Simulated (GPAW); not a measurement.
# Quasiparticle gap of TlBr (Pm-3m) in GPAW

Aim: the G0W0 gap of TlBr (Pm-3m) on PBE, step by step.

Calculated with GPAW 26.7.0; PBE and many-body steps on it, plane waves.

## 1. The structure

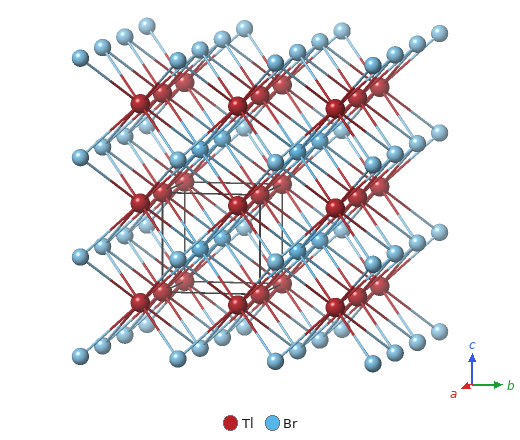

The starting structure, seen slightly off an axis (thallium red, bromine blue). 2×2×2 cells are drawn. Some periodic images of atoms are drawn too.

The cell and positions come from the Crystallography Open Database and are kept as given unless a step says otherwise. Spin-orbit coupling is left out unless a step names it.

## 2. Ground state

This step: GPAW 26.7.0; DFT, PBE, plane waves, PAW.

The ground-state density comes first.

File run.py:

```python
import json
import numpy as np
from gpaw.mpi import world
from ase import Atoms
from gpaw import GPAW, PW, FermiDirac

atoms = Atoms(['Tl', 'Br'],
    cell=[[3.9800000000, 0.0000000000, 0.0000000000],
      [0.0000000000, 3.9800000000, 0.0000000000],
      [0.0000000000, 0.0000000000, 3.9800000000]],
    scaled_positions=[[0.0000000000, 0.0000000000, 0.0000000000],
      [0.5000000000, 0.5000000000, 0.5000000000]],
    pbc=(True, True, True))
calc = GPAW(mode=PW(450),
    xc='PBE',
    kpts={'size': (6, 6, 6), 'gamma': True},
    occupations=FermiDirac(0.001),
    nbands=-7,
    convergence={'density': 1e-6, 'bands': -3},
    maxiter=100,
    txt='gs.txt')
atoms.calc = calc
res = {'energy': atoms.get_potential_energy()}
kpts = calc.get_ibz_k_points()
res['kpts'] = kpts
res['eigenvalues'] = [calc.get_eigenvalues(kpt=k) for k in range(len(kpts))]
res['n_electrons'] = calc.get_number_of_electrons()
calc.write('gs.gpw')

if world.rank == 0:
    with open('result.json', 'w') as f:
        json.dump(res, f, default=lambda x: x.tolist())
```

On the command line:

```sh
$ mpirun -n 4 gpaw python run.py
```

Numbers of over 12 decimals in the logs are rounded to 6 here.

What it wrote:

```text
__  _  _
 | _ |_)|_||  |
 |__||  | ||/\| - 26.7.0

Input parameters:
  mode=PW(ecut=450.000000),
  convergence={'density': 1e-06, 'bands': -3},
  kpts=MonkhorstPack(size=(6, 6, 6), gamma=True),
  maxiter=100,
  nbands=-7,
  occupations=Occupations(name='fermi-dirac', width=0.001, fixmagmom=False),
  xc=XC(name='PBE')
  [... matrices ...]
Diagonalizing LCAO Hamiltonian
Converting LCAO to pw mode
   .---------.
  /|         |
 * |         |
 | |   Br    |
 | |         |
 | .---------.
 |/         /
 Tl--------*

Atoms  # Å, Bohr magnetons
|   | symbol |        x |        y |        z |    initial magnetic moments |
| 0 |     Tl | 0.000000 | 0.000000 | 0.000000 | ( 0.0000,  0.0000,  0.0000) |
| 1 |     Br | 1.990000 | 1.990000 | 1.990000 | ( 0.0000,  0.0000,  0.0000) |

Unit cell  # Å
| periodic |        x |        y |        z |  lengths |    angles |
|      yes | 3.980000 | 0.000000 | 0.000000 | 3.980000 | 90.000000 |
|      yes | 0.000000 | 3.980000 | 0.000000 | 3.980000 | 90.000000 |
|      yes | 0.000000 | 0.000000 | 3.980000 | 3.980000 | 90.000000 |

Number of symmetries: 48
Symmetry operations  # r_c * U_cc + t_c -> r_c
|    | kind |            matrix            |
|  0 |  E   |  1, 0, 0,  0, 1, 0,  0, 0, 1 |
|  1 |  σ   |  1, 0, 0,  0, 1, 0,  0, 0,-1 |
|  2 |  σ   |  1, 0, 0,  0, 0, 1,  0, 1, 0 |
|  3 |  C4  |  1, 0, 0,  0, 0, 1,  0,-1, 0 |
|  4 |  C4  |  1, 0, 0,  0, 0,-1,  0, 1, 0 |
|  5 |  σ   |  1, 0, 0,  0, 0,-1,  0,-1, 0 |
|  6 |  σ   |  1, 0, 0,  0,-1, 0,  0, 0, 1 |
|  7 |  C2  |  1, 0, 0,  0,-1, 0,  0, 0,-1 |
|  8 |  σ   |  0, 1, 0,  1, 0, 0,  0, 0, 1 |
|  9 |  C2  |  0, 1, 0,  1, 0, 0,  0, 0,-1 |
| 10 |  C3  |  0, 1, 0,  0, 0, 1,  1, 0, 0 |
| 11 |  S6  |  0, 1, 0,  0, 0, 1, -1, 0, 0 |
| 12 |  S6  |  0, 1, 0,  0, 0,-1,  1, 0, 0 |
| 13 |  C3  |  0, 1, 0,  0, 0,-1, -1, 0, 0 |
| 14 |  C4  |  0, 1, 0, -1, 0, 0,  0, 0, 1 |
| 15 |  S4  |  0, 1, 0, -1, 0, 0,  0, 0,-1 |
| 16 |  C3  |  0, 0, 1,  1, 0, 0,  0, 1, 0 |
| 17 |  S6  |  0, 0, 1,  1, 0, 0,  0,-1, 0 |
| 18 |  σ   |  0, 0, 1,  0, 1, 0,  1, 0, 0 |
| 19 |  C4  |  0, 0, 1,  0, 1, 0, -1, 0, 0 |
| 20 |  C2  |  0, 0, 1,  0,-1, 0,  1, 0, 0 |
| 21 |  S4  |  0, 0, 1,  0,-1, 0, -1, 0, 0 |
| 22 |  S6  |  0, 0, 1, -1, 0, 0,  0, 1, 0 |
| 23 |  C3  |  0, 0, 1, -1, 0, 0,  0,-1, 0 |
| 24 |  S6  |  0, 0,-1,  1, 0, 0,  0, 1, 0 |
| 25 |  C3  |  0, 0,-1,  1, 0, 0,  0,-1, 0 |
| 26 |  C4  |  0, 0,-1,  0, 1, 0,  1, 0, 0 |
| 27 |  σ   |  0, 0,-1,  0, 1, 0, -1, 0, 0 |
| 28 |  S4  |  0, 0,-1,  0,-1, 0,  1, 0, 0 |
| 29 |  C2  |  0, 0,-1,  0,-1, 0, -1, 0, 0 |
| 30 |  C3  |  0, 0,-1, -1, 0, 0,  0, 1, 0 |
| 31 |  S6  |  0, 0,-1, -1, 0, 0,  0,-1, 0 |
| 32 |  C4  |  0,-1, 0,  1, 0, 0,  0, 0, 1 |
| 33 |  S4  |  0,-1, 0,  1, 0, 0,  0, 0,-1 |
| 34 |  S6  |  0,-1, 0,  0, 0, 1,  1, 0, 0 |
| 35 |  C3  |  0,-1, 0,  0, 0, 1, -1, 0, 0 |
| 36 |  C3  |  0,-1, 0,  0, 0,-1,  1, 0, 0 |
| 37 |  S6  |  0,-1, 0,  0, 0,-1, -1, 0, 0 |
| 38 |  σ   |  0,-1, 0, -1, 0, 0,  0, 0, 1 |
| 39 |  C2  |  0,-1, 0, -1, 0, 0,  0, 0,-1 |
| 40 |  σ   | -1, 0, 0,  0, 1, 0,  0, 0, 1 |
| 41 |  C2  | -1, 0, 0,  0, 1, 0,  0, 0,-1 |
| 42 |  C2  | -1, 0, 0,  0, 0, 1,  0, 1, 0 |
| 43 |  S4  | -1, 0, 0,  0, 0, 1,  0,-1, 0 |
| 44 |  S4  | -1, 0, 0,  0, 0,-1,  0, 1, 0 |
| 45 |  C2  | -1, 0, 0,  0, 0,-1,  0,-1, 0 |
| 46 |  C2  | -1, 0, 0,  0,-1, 0,  0, 0, 1 |
| 47 |  i   | -1, 0, 0,  0,-1, 0,  0, 0,-1 |

BZ-sampling:
  Number of BZ points: 216
  Number of IBZ points: 20

  Monkhorst-Pack size: [6, 6, 6]
  Monkhorst-Pack shift: [0.083333, 0.083333, 0.083333]

K-points  # in reciprocal-cell coordinates
|     |                                coordinates |     weight |
|   0 | (  0.00000000,   0.00000000,   0.00000000) | 0.00462963 |
|   1 | (  0.16666667,   0.00000000,   0.00000000) | 0.02777778 |
|   2 | (  0.16666667,   0.16666667,   0.00000000) | 0.05555556 |
|   3 | (  0.16666667,   0.16666667,   0.16666667) | 0.03703704 |
|   4 | (  0.33333333,   0.00000000,   0.00000000) | 0.02777778 |
|   5 | (  0.33333333,   0.16666667,   0.00000000) | 0.11111111 |
|   6 | (  0.33333333,   0.16666667,   0.16666667) | 0.11111111 |
|   7 | (  0.33333333,   0.33333333,   0.00000000) | 0.05555556 |
|   8 | (  0.33333333,   0.33333333,   0.16666667) | 0.11111111 |
|   9 | (  0.33333333,   0.33333333,   0.33333333) | 0.03703704 |
| ... |                                            |            |
|  19 | (  0.50000000,   0.50000000,   0.50000000) | 0.00462963 |

Plane wave coefficients: 1406
Cutoff: 450.000000 eV

Spin-components: 1 (collinear spins)
Bands:           17
Projectors:      11
Spin-degeneracy: 2
Datatype:        complex128

  Storage: CPU
  Wave functions: 7_382_080 bytes (1_845_520 per core)
  Projectors: 9_553_280 bytes (2_388_320 per core)
  [... matrices ...]
Parallelization:
  kpt:    4
  domain: 1
  band:   1

Density:
  Valence electrons: 20.0
  Components: 1
  Grid points: [20 20 20]
  Charge: 0.0  # |e|

Potential:
  Grid points: [20 20 20]

species:
  Tl:
    name:    Thallium
    Z:       81.0
    valence: 13
    core:    68
    charge:  0.0  # [|e|]
    compensation charges:
      type: gauss
      rc: 0.38  # [Å]
      lmax: 2
    cutoffs:
      filter: 2.11  # [Å]
      core: 2.55  # [Å]
    projectors
    | kind |    occ | energy [eV] | rcut [Å] |
    |   6s |  2.000 |      -9.493 |    1.212 |
    |   6p |  1.000 |      -2.379 |    1.270 |
    |   5d | 10.000 |     -15.517 |    1.191 |
    |    s |        |      17.718 |    1.212 |
    |    p |        |      24.832 |    1.270 |
    |    d |        |      11.695 |    1.191 |

    Using partial waves for Tl as LCAO basis

  Br:
    name:    Bromine
    Z:       35.0
    valence: 7
    core:    28
    charge:  0.0  # [|e|]
    compensation charges:
      type: gauss
      rc: 0.35  # [Å]
      lmax: 2
    cutoffs:
      filter: 1.98  # [Å]
      core: 2.38  # [Å]
    projectors
    | kind |    occ | energy [eV] | rcut [Å] |
    |   4s |  2.000 |     -20.121 |    1.111 |
    |   4p |  5.000 |      -7.861 |    1.111 |
    |    s |        |       7.091 |    1.111 |
    |    p |        |      19.351 |    1.111 |
    |    d |        |       0.000 |    1.111 |

    Using partial waves for Br as LCAO basis

Reference energy: -620947.228001  # eV

eigensolver:
  PPCG
  Converge bands: -3
  niter=2

density mixing:
  MSR1-Mixer
  Pratt-step length: 0.05
  Maximum mixing coefficient: 0.75
  Old densities: 10
  SVD Regularization: 0.005
  Good broyden scale: 1.0
  Trust region scale: 1.0
  Backstep threshold: 4.0
  History deletion threshold: 6.0
  Fourier metric: weight=20.0, sigma=0.015

occupation numbers:
  Fermi-Dirac:
    width: 0.0010  # eV

poisson solver:
  ecut: 3600.000000  # eV

xc functional:
  name: PBE with 2 nearest neighbor stencil

Initialization done in: 1.708 s

convergence criteria:
- Maximum integral of absolute [dens]ity change: 1e-06 electrons / valence electron
- Maximum [total energy] change in last 3 cyles: 0.0005 eV / valence electron
- Maximum integral of absolute [eigenst]ate change: 4e-08 eV^2 / valence electron
maximum number of iterations: 100

SCF iterations
|iter     |     time |      energy | eigst |  dens |
|iter:   1|  |   -5.966665 | +1.35 |       |
|iter:   2|  |   -5.915345 | +0.17 | -1.36 |
|iter:   3|  |   -5.725347 | -0.73 | -1.40 |
|iter:   4|  |   -5.725189 | -2.68 | -1.97 |
|iter:   5|  |   -5.725538c| -4.28 | -2.38 |
|iter:   6|  |   -5.725566c| -5.74 | -3.22 |
|iter:   7|  |   -5.725570c| -6.73 | -3.72 |
|iter:   8|  |   -5.725570c| -7.95c| -4.64 |
|iter:   9|  |   -5.725570c| -8.03c| -5.23 |
|iter:  10|  |   -5.725570c| -8.84c| -5.99 |
|iter:  11|  |   -5.725570c| -9.32c| -6.74c|

Converged in 11 steps
SCF loop duration: 1.474 s (0.134 s/step)
Energy contributions relative to reference atoms: (reference = -620947.228001)
  [... matrices ...]
Energy contributions:
  Kinetic:          13.714409
  Coulomb:         -14.036950
  Zero:              0.053438
  External:          0.000000
  Xc:               -5.456467
  Entropy:          -0.000000
  Spinorbit:         0.000000
  ----------------------------
  Free energy:      -5.725570
  Extrapolated:     -5.725570

dipole moment: (-16.492910, -16.492910, -16.492910)  # |e|*Ang

Fermi level: 4.020
Eigenvalues  # (at kpt = [0.000, 0.000, 0.000])
| band index |      eig [eV] | occ [0-2] |
|          0 |       -10.580 |     2.000 |
|        ... |               |           |
|          2 |        -6.948 |     2.000 |
|          3 |        -6.774 |     2.000 |
|          4 |        -6.774 |     2.000 |
|          5 |        -6.774 |     2.000 |
|          6 |        -1.454 |     2.000 |
|          7 |         1.839 |     2.000 |
|          8 |         1.839 |     2.000 |
|          9 |         1.839 |     2.000 |
|         10 |        10.163 |     0.000 |
|         11 |        10.163 |     0.000 |
|         12 |        10.334 |     0.000 |
|         13 |        10.334 |     0.000 |
|         14 |        10.334 |     0.000 |
|         15 |        14.352 |     0.000 |
|         16 |        16.611 |     0.000 |

Gap: 1.811 eV
Transition (v -> c):
  (s=0, k=10, n=9, [0.50, 0.00, 0.00]) -> (s=0, k=10, n=10, [0.50, 0.00, 0.00])
No difference between direct/indirect transitions
# Writing to gs.gpw (mode='')
  [... matrices ...]
```

Wall time 4.9 s (4 MPI ranks of Intel Xeon Platinum 8375C at 2.90GHz (Ice Lake), shared host); peak memory 0.63 GiB; 19 s of CPU time.

Numbers from this step:

- total energy: -5.726 eV
- gap: 1.811 eV
- k of the valence top: 0.5, 0, 0
- k of the conduction bottom: 0.5, 0, 0
- least direct gap: 1.811 eV

The gap is direct, at (0.500, 0.000, 0.000).

## 3. Empty states on the mesh, 4×4×4 mesh, 341 bands

The sums over transitions need many empty states on a uniform mesh; this step solves for them.

File run.py:

```python
import json
import numpy as np
from gpaw.mpi import world
from gpaw import GPAW

calc = GPAW('gs.gpw').fixed_density(kpts={'size': (4, 4, 4), 'gamma': True},
    parallel={'domain': 1, 'band': 1},
    txt='nscf.txt')
calc.diagonalize_full_hamiltonian(nbands=341)
calc.write('full.gpw', mode='all')
res = {}
kpts = calc.get_ibz_k_points()
res['kpts'] = kpts
res['eigenvalues'] = [calc.get_eigenvalues(kpt=k) for k in range(len(kpts))]
res['n_electrons'] = calc.get_number_of_electrons()

if world.rank == 0:
    with open('result.json', 'w') as f:
        json.dump(res, f, default=lambda x: x.tolist())
```

On the command line:

```sh
$ mpirun -n 4 gpaw python run.py
```

What it wrote:

```text
Diagonalizing LCAO Hamiltonian
Converting LCAO to pw mode
convergence criteria:
- Maximum integral of absolute [eigenst]ate change: 4e-08 eV^2 / valence electron
maximum number of iterations: 100

SCF iterations
|iter     |     time |      energy | eigst |  dens |
|iter:   1|  |             | +1.07 |       |
|iter:   2|  |             | +0.19 |       |
|iter:   3|  |             | -0.20 |       |
[...]
|iter:   7|  |             | -5.45 |       |
|iter:   8|  |             | -6.47 |       |
|iter:   9|  |             | -7.52c|       |
SCF steps: 9
  __  _  _
 | _ |_)|_||  |
 |__||  | ||/\| - 26.7.0

Input parameters:
  mode=PW(ecut=450.000000),
  convergence={'density': 1e-06, 'bands': -3},
  gpts=array([20, 20, 20]),
  kpts=MonkhorstPack(size=(4, 4, 4), gamma=True),
  maxiter=100,
  nbands=17,
  occupations=Occupations(name='fermi-dirac', width=0.001, fixmagmom=False),
  parallel={'domain': 1, 'band': 1},
  xc=XC(name='PBE')
Matrix size: 1357x1357
# Writing to full.gpw (mode='all')
  [... matrices ...]

timing:  # [seconds]
  Total: 5.176  # ━━━━━━━━━━━━━━━━━━━━━━━━━━━━━━━━━━━━━━━━━━━━━━━━━━━━━━━━━━━
```

It took 9.3 s on 4 MPI ranks; peak memory 1.3 GiB.

This step gave:

```yaml
gap: 1.811 eV
k_of_the_valence_top: 0.5, 0, 0
k_of_the_conduction_bottom: 0.5, 0, 0
least_direct_gap: 1.811 eV
k_points_computed: 10
lowest_point_of_the_top_converged_band_above_the_valence_top: 163.8196 eV
```

On this mesh the gap is 1.811 eV.

## 4. Screening and self-energy, 4×4×4 mesh, 331 bands, screening to 175 eV

G0W0 replaces the xc potential by the self-energy, built once from these orbitals. Only a window of levels is corrected, while the sums run over the empty bands that the input names.

This step: G0W0 on PBE, plane waves, PAW.

File run.py:

```python
import json
import numpy as np
from gpaw.mpi import world
from gpaw.response.g0w0 import G0W0

gw = G0W0('full.gpw',
    filename='gw',
    kpts=[0, 4],
    bands=(8, 12),
    ecut=175,
    nbands=331,
    integrate_gamma='WS',
    ppa=True)
gw.calculate()
res = {mode: {k: v for k, v in r.items() if k != 'sigma_eskwn'}
       for mode, r in gw.all_results.items()}

if world.rank == 0:
    with open('result.json', 'w') as f:
        json.dump(res, f, default=lambda x: x.tolist())
```

On the command line:

```sh
$ mpirun -n 4 gpaw python run.py
```

What it wrote:

```text
Using integrator: PointIntegrator
FrequencyGridDescriptor(from 0.000+0.000j to 0.000+27.211j eV, 2 points)
Nonperiodic BCs:  [False False False]
Using integrator: PointIntegrator
FrequencyGridDescriptor(from 0.000+0.000j to 0.000+27.211j eV, 2 points)
Nonperiodic BCs:  [False False False]
  ___  _ _ _
 |   || | | |
 | | || | | |
 |__ ||_____|
 |___|

BZ k-points: Symmetries present (total): 48

  [... matrices ...]
64 k-points: 4 x 4 x 4 Monkhorst-Pack grid + [1/8,1/8,1/8]
10 k-points in the irreducible part of the Brillouin zone
       k-points in crystal coordinates                weights
   0:     0.00000000    0.00000000    0.00000000          1/64
   1:     0.25000000    0.00000000    0.00000000          6/64
   2:     0.25000000    0.25000000    0.00000000         12/64
   3:     0.25000000    0.25000000    0.25000000          8/64
   4:     0.50000000    0.00000000    0.00000000          3/64
   5:     0.50000000    0.25000000    0.00000000         12/64
   6:     0.50000000    0.25000000    0.25000000         12/64
   7:     0.50000000    0.50000000    0.00000000          3/64
   8:     0.50000000    0.50000000    0.25000000          6/64
   9:     0.50000000    0.50000000    0.50000000          1/64

Distributing spins, k-points and bands (1 x 2 x 4) over 4 processes
Number of blocks: 1

Quasi particle states:
k-points (IBZ indices): [0, 4]
Band range: (8, 12)
  [... matrices ...]
Computational parameters:
Plane wave cut-off: 175 eV
Number of bands: 331
Coulomb cutoff: None
Broadening: 0.1 eV

fxc modes: GW
Kernel: RPA
Using Godby-Needs plasmon-pole approximation:
  Fitting energy: i*E0, E0 = 1.000 Hartree
Summing all q:

Calculating screened Coulomb potential
No Coulomb truncation
FrequencyGridDescriptor(from 0.000+0.000j to 0.000+27.211j eV, 2 points)
Removing empty qpoint cache files...

Calculating chi0 body with:
    Ground state adapter containing:
    Number of spins: 1
    Number of kpoints: 64
    Number of irreducible kpoints: 10
    Number of completely occupied states: 10
    Number of partially occupied states: 10
    Occupied states memory: 1.220703125 M / cpu

    Linear response parametrization:
    q_c: [0.0, 0.0, 0.0]
    Number of frequency points: 2
    Planewave cutoff: 175.0
    Number of bands: 331
    Number of planewaves: 341
    Broadening (eta): 1e-06
    comm.size: 4
    kncomm.size: 4
    blockcomm.size: 1

    Memory estimate of potentially large arrays:
        chi0_wGG: 3.548615 M / cpu
Integrating chi0 body.

Symmetries of q_c:
    Direct symmetries (Uq -> q): 48
    Indirect symmetries (TUq -> q): 0
In total 48 allowed symmetries.

  [... matrices ...]
10 groups of equivalent kpoints. 84.375% reduction.

Integral kind: response function
Integrating chi0 head and wings.

Symmetries of q_c:
    Direct symmetries (Uq -> q): 48
    Indirect symmetries (TUq -> q): 0
In total 48 allowed symmetries.

  [... matrices ...]
10 groups of equivalent kpoints. 84.375% reduction.

Integral kind: response function wings

Calculating chi0 body with:
    Ground state adapter containing:
    Number of spins: 1
    Number of kpoints: 64
    Number of irreducible kpoints: 10
    Number of completely occupied states: 10
    Number of partially occupied states: 10
    Occupied states memory: 1.220703125 M / cpu

    Linear response parametrization:
[... the further q-points ...]

Results:
f:      Occupation numbers
eps:     KS-eigenvalues [eV]
vxc:     KS vxc [eV]
exx:     Exact exchange [eV]
sigma:   Self-energies [eV]
dsigma:  Self-energy derivatives
Z:       Renormalization factors
qp:      QP-energies [eV]

k-point 0 (0): (0.000, 0.000, 0.000)                GW
band       f     eps     vxc     exx   sigma  dsigma       Z      qp
                                                                   GW
   8   1.000   1.839 -15.021 -18.730   2.320  -0.280   0.781   0.753
   9   1.000   1.839 -15.021 -18.730   2.320  -0.280   0.781   0.753
  10   0.000  10.163  -9.274  -5.135  -4.085  -0.218   0.821  10.208
  11   0.000  10.163  -9.274  -5.135  -4.085  -0.218   0.821  10.208

k-point 1 (4): (0.500, 0.000, 0.000)                GW
band       f     eps     vxc     exx   sigma  dsigma       Z      qp
                                                                   GW
   8   1.000   2.341 -16.115 -19.673   2.232  -0.277   0.783   1.302
   9   1.000   3.171 -16.654 -18.881   1.092  -0.252   0.798   2.266
  10   0.000   4.983 -10.224  -6.880  -3.210  -0.209   0.827   5.093
  11   0.000   8.878 -11.053  -6.604  -3.927  -0.220   0.820   9.306
```

Run time: 3.1 min. Hardware: 4 MPI ranks; peak memory 1.4 GiB.

Numbers from this step:

```yaml
g0w0_gap_on_the_points_computed: 2.827 eV
least_direct_g0w0_gap_on_the_computed_points: 2.827 eV
z_at_the_valence_top: 0.7984
z_at_the_conduction_bottom: 0.8270
starting_gap_on_the_mesh: 1.811 eV
k_of_the_valence_top: 0.5, 0, 0
k_of_the_conduction_bottom: 0.5, 0, 0
```

The gap on the mesh goes from 1.81 eV to 2.83 eV, a correction of +1.02 eV.

Limits: finite bands, cutoff and mesh; no spin-orbit coupling; coarse k mesh. v1 is the top filled band, c1 the lowest empty one. The levels before and after the correction (eV, zero at the valence-band top of each column):

```csv
,conduction bottom,valence top
Kohn-Sham,1.81,0.00
G0W0,2.83,0.00
```

```csv
,level,energy (eV)
Kohn-Sham,(0.5 0 0) v2,-0.831
Kohn-Sham,(0.5 0 0) v1,0.000
Kohn-Sham,(0.5 0 0) c1,1.811
Kohn-Sham,(0.5 0 0) c2,5.706
G0W0,(0.5 0 0) v2,-0.964
G0W0,(0.5 0 0) v1,0.000
G0W0,(0.5 0 0) c1,2.827
G0W0,(0.5 0 0) c2,7.040
```

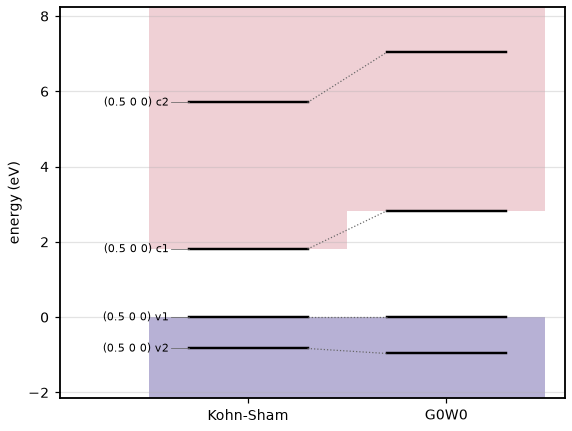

Levels before and after the correction. Shaded: valence and conduction bands.

## 5. Where the time went

Times are wall times on 4 MPI ranks of Intel Xeon Platinum 8375C at 2.90GHz (Ice Lake), shared host, good to a factor of about two.

```csv
step,time,share,memory (GiB)
ground state,4.9 s,2 %,0.63
empty states on the mesh,9.3 s,5 %,1.3
screening and self-energy,3.1 min,93 %,1.4
```

## 6. Outcome

```json
{
 "PBE gap": "1.81 eV, direct",
 "G0W0 gap on the mesh": "2.83 eV",
 "GW settings": "4×4×4 mesh, 331 bands, screening to 175 eV, Godby-Needs plasmon pole",
 "known limits": "not at the basis limit; no spin-orbit coupling; coarse k mesh"
}
```

G0W0 moves the gap on the mesh from 1.81 eV to 2.83 eV (+1.02 eV), with Z of 0.80 and 0.83 at the edges. Only 2 of the mesh's irreducible points were corrected, so a valley elsewhere could overtake. The dearest step here is «screening and self-energy». Bands and cutoff are finite, so the gap is not at the basis limit. The miss can reach some tenths of an eV and take either sign; the mesh is an error of its own. These stock PAW sets were not made for GW; the filled d or f shell of Br lies in the frozen core, which bears on start and correction. In the G0W0 run levels were corrected at 2 k points alone, so a gap called «on the mesh» is the least over those, and an edge elsewhere would be missed. The 4×4×4 mesh is coarse for this cell, which bears on the long-range parts of exchange and screening. Where an edge is built on 6p states of lead, bismuth or thallium, scalar-relativistic gaps usually stand too wide, by a few tenths to over one eV. The many-body steps are scalar-relativistic: spin-orbit coupling is not in them.

[Paths, hosts, dates, memory and timing lines, banners, echoed tables and standing remarks are left out of the program output.]

[Logs are printed without paths, hosts, clocks, repeated set-up lines and the standing remarks that a program may print on its own settings, such as how far it seeks lower states.]

[Runs of the session that timed out or met a known fault of the program may be left out.]

[Hosts, paths, dates, database ids (printed as entryN), source tags and the programs' standing remarks are cut or masked in the printed files.]
